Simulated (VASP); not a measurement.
# Bands of Bi₂Se₃ along high-symmetry lines under strain

Bi₂Se₃, trigonal, space group R3̄m (No. 166), a = 4.143 Å and c = 28.636 Å. Computed with LDA in VASP (6 × 6 × 6 k-points). Changes of the cell edges count from the unstrained cell. Each panel has its zero at its own valence-band top.

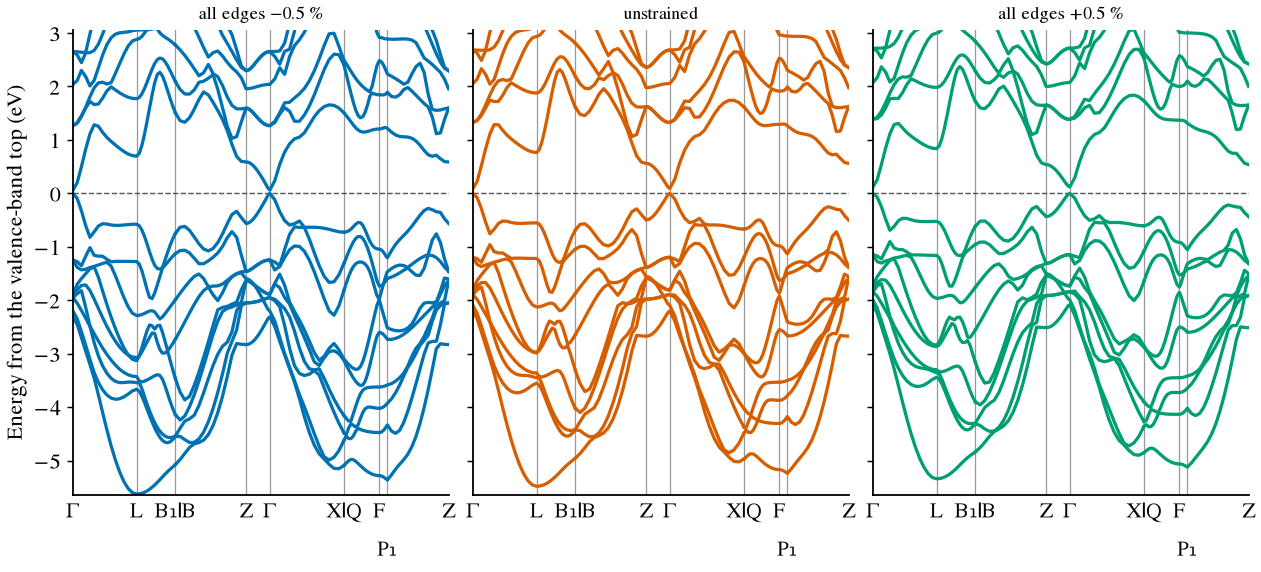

```
            cell  gap on the path (eV)  smallest vertical gap (eV)  valence top  conduction bottom
all edges −0.5 %                  0.06                        0.06            Γ                  Γ
      unstrained                  0.09                        0.09            Γ                  Γ
all edges +0.5 %                  0.12                        0.12            Γ                  Γ
```

The gap on this path is largest at all edges +0.5 %, 0.12 eV, and smallest at all edges −0.5 %, 0.06 eV. The run leaves out spin–orbit coupling, which for Bi splits and shifts bands noticeably.

Wall times of the underlying runs (VASP, SCF and bands, LDA, Bi2Se3, 5 atoms, k-mesh 6×6×6, cutoff 400 eV): 3 runs, 6.1 to 9 min each, on 4 MPI ranks of Intel Xeon Platinum 8259CL at 2.50GHz (Skylake/Cascade Lake), shared host.
